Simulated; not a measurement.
# Single-point calculation, with input and output: P

- system: P (Pm-3m, 1 atom in the cell)
- method: DFT, PBEsol, plane waves, PAW, no spin polarisation

The structure derives from an entry of the Crystallography Open Database. Some settings of this run were made unusual or wrong on purpose.

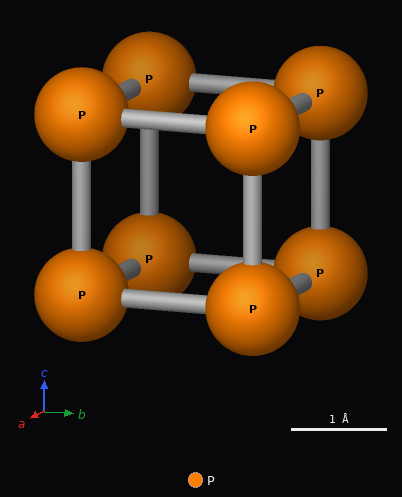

The structure (ball-and-stick view of the cell of the calculation, seen slightly off an axis). Near neighbours in the crystal (not all of them lie inside the picture): P has 6 P at 1.94 Å.

Input:
```yaml
crystal:
  lattice:
    - [1.93728426, 0.0, 0.0]
    - [0.0, 1.93728426, 0.0]
    - [0.0, 0.0, 1.93730202]
  atoms:
    - { symbol: P, position: [0.0, 0.0, 0.0] }
basis:
  ecutwfc: 420
kpoints:
  mp_grid: { grid: [18, 18, 18] }
hamiltonian:
  xc: pbesol
scf:
  occupations: { method: gaussian, width: 0.1 }
  max_iter: 60
output:
  forces: true
  eigenvalues: true
  stress: true
```

Machine: 1 thread of Arm Neoverse V1, 24 GiB of memory available, shared host.

Launched with:
```bash
dft run input.yaml --threads 1 --pin off --max-ram 2560MiB --backend cpu --events-out ev --progress --plain --runs-dir out
```

Log:
```
Warning: 32 symmetry operations that the atoms keep within the bar at which the run's group was sought (crystal.symmetry.tolerance 1.0e-5, or twice it) were not taken beside the 16 unitary ones that the detection took (of a slab, those that keep its plane). If the more symmetric cell is meant, write the vectors of crystal.lattice to more decimals, or, with the positions in fractional coordinates, give it by lengths and angles (which lays the cell in the standard orientation, to which the deck's other Cartesian keys then refer), with the lengths that are meant to be equal typed equal, the angles likewise, and each angle that the symmetry fixes typed at its exact value (of a frozen-density pass: in the run whose state it reads). The detection then takes those 32 too, where the atoms keep them as a group. The lattice (crystal.lattice as typed, or as saved on a frozen-density pass laid at its state's geometry) misses each of them by more than the tolerance, the farthest off changing a squared length by the fraction 1.8e-5. The run does not impose them: its cell is that one, or, where this deck is also told that its lattice was moved onto its group, that cell laid onto the operations that were taken. If the cell is strained on purpose, what lies past the tolerance is rightly left out.
Engine: dft, aarch64-unknown-linux-gnu
Pseudopotentials: kind: paw
Pseudopotential: P, paw, valence charge 5, recommended cutoff 420 eV (normal), P.paw
Functional definition: PBEsol
  exchange = pbesol_x
  correlation = pbesol_c
Crystal: 1 atoms, lattice volume = 7.271 Å³
Basis set: ecut = 420 eV, 147 PW (Γ), exchange–correlation on 30×30×30 points (8 copies of the dense FFT grid, shifted against one another)
Bands: 7, of which v1, the nominal top of the filled ones, is band 3 counted from 1 (2 counted from 0)
Symmetry: 16 space group operations
k-points: 550 of 5832
Non-local potential: P, projectors of the file, l = 0: 2, l = 1: 2, l = 2: 2
PAW form: soft (Blöchl's): semilocal exchange-correlation on the pseudo side does not see the compensation charge
PAW frozen core: P, regenerated for the run's functional, and the local potential with it (the file was generated under x = pbe(κ = 0.804, μ = 0.2195149727645171), c = pbe(β = 0.06672455060314922))
PAW one-centre angular grid: P, 110 points (default); XC on 64 Gauss nodes
Initial density: superposition of atomic densities (neutral atoms: chi_scale 0, normalization atom), corrected by the library's trained network
Initial wavefunctions: pseudopotential atomic-orbital guess
Functional: x = pbesol(κ = 0.804, μ = 0.12345679012345678), c = pbesol(β = 0.046)
SCF iter   1: F=—  HF=-735.966504 eV  |F-HF|=—  |Δ(HF+E_count)|=         —  Δρ=4.60e-2  dr2=9.86e-2  ethr=1.77e-3  ⟨swp⟩=5.9  Hψ=35434  notcnv=0
preconditioner: auto → none  [metal: Δε(μ)=0.022 eV  Ē_g=23.750 eV  σ=0.100 eV  W_gap=0.12  n_scr=0 (ndim 8)  ℏωp=30.8 eV  f_vac=0.000  D(μ)=0.54/eV (n_scr^D=6)]
SCF iter   2: F=—  HF=-735.925506 eV  |F-HF|=—  |Δ(HF+E_count)|=   4.10e-2  Δρ=1.76e-2  dr2=1.34e-2  ethr=1.77e-3  ⟨swp⟩=2.0  Hψ=10192  notcnv=0  defer=281
SCF iter   3: F=—  HF=-735.919380 eV  |F-HF|=—  |Δ(HF+E_count)|=   6.13e-3  Δρ=1.11e-3  dr2=2.17e-5  ethr=2.68e-4  ⟨swp⟩=3.0  Hψ=6913  notcnv=0  defer=281
SCF iter   4: F=—  HF=-735.919382 eV  |F-HF|=—  |Δ(HF+E_count)|=   1.74e-6  Δρ=1.01e-4  dr2=5.24e-7  ethr=4.34e-7  ⟨swp⟩=1.4  Hψ=3984  notcnv=0  defer=281
iter 5 did not close the SCF: its close was put off for the readings that it lacked (scf_convergence_deferred on its scf_iter line)
SCF iter   5: F=-735.919382 eV  HF=-735.919382 eV  |F-HF|=6.68e-10  |Δ(HF+E_count)|=   2.18e-7  Δρ=5.23e-6  dr2=1.06e-9  ethr=1.05e-8  ⟨swp⟩=2.2  Hψ=4980  notcnv=0  defer=281
SCF iter   6: F=-735.919382 eV  HF=-735.919382 eV  |F-HF|=1.93e-12  |Δ(HF+E_count)|=  4.56e-10  Δρ=5.92e-7  dr2=7.67e-12  ethr=2.13e-11  ⟨swp⟩=3.3  Hψ=14917  notcnv=0
SCF 1 converged in 6 iterations: F = -735.919382 eV  dr2 = 7.67e-12
  greatest PAW one-centre occupation: 0.841 electrons in one spin orbital (limit 2), on the P atom at site 0 (counted from 0), in its partial waves of l = 0
SCF converged after 6 iterations
Free energy (F): -735.919382 eV
Harris-Foulkes:  -735.919382 eV  (|F-HF|=1.93e-12)
Internal energy: -735.916720 eV  (E = F + TS)
E sigma→0 (E₀):  -735.918051 eV
Entropy (-TS):   -0.002662 eV (-2.662 meV/atom)
Fermi energy:    24.378792 eV
--- Per-component energies (eV) ---
  E_band       = 73.635940
  E_kinetic    = 99.694141
  E_local      = 14.919378  (includes V_loc(G=0)·N_el)
  E_nonlocal   = 37.739008
  E_hartree    = 1.758078
  E_xc         = -71.126315
  E_vxc        = -73.662737  (∫ρ·V_xc dr)
  E_paw        = -555.330963  (= ΣΔE_a)
  E_vpaw       = -8.570011  (= ΣTr[D̂ρ^β])
  E_aug_tail   = 0.000003  (compensation charges beyond the density's cutoff)
  E_ewald      = -263.616147
  E_core_change = 0.046096  (= ΣΔE_core)
  E_smearing   = -0.002662  (= −TS)
  E_closure    = 0.000000  (closes the sum)
  Σ components = -735.919382   (vs F -735.919382, Δ=0.00e0)
--- Forces (eV/Å), atoms counted from 1 ---
  atom   1  P     -0.00000000     0.00000000     0.00000000
  max |Σ_I F_I| component: 4.93e-32 eV/Å
--- Stress (GPa, compression-positive) ---
      341.019149       0.000000       0.000000
        0.000000     341.019149       0.000000
        0.000000       0.000000     341.007699
  P = ⅓ Tr σ = 341.0153 GPa (3410.153 kbar)
--- Band table (eV; the first three rows and the last of 550) ---
  k-point 0: bands = ["-0.4134", "30.4824", "30.4826", "35.2669", "35.2676", "35.2676", "50.1168"]
  k-point 1: bands = ["-0.2978", "29.0560", "30.5766", "35.3571", "35.3571", "36.5574", "50.4703"]
  k-point 2: bands = ["0.0485", "26.4393", "30.8555", "35.6258", "35.6258", "38.7577", "51.5195"]
  k-point 549: bands = ["22.8266", "22.8266", "22.8268", "26.5703", "26.5705", "26.5705", "35.4143"]
```

What the run reported:

- outcome: converged
- space group (tolerance 0.01 Å): Pm-3m (221)
- electrons treated: 5
- free energy: −735.9194 eV
- Fermi energy: 24.379 eV
- gap on the k-point mesh: none (metallic)
- pressure: 341.02 GPa
- largest force (length of the vector): under 0.001 eV/Å
- wall time: 3.1 s
- peak memory: 0.28 GiB

What went wrong:

This input holds a deliberate fault: a lattice far too small (`crystal.lattice`). The atoms are squeezed together and the pressure is enormous. The program still converged, but the numbers can't be taken as results for the intended system. Warnings of the run: near-symmetries of the structure were not used.
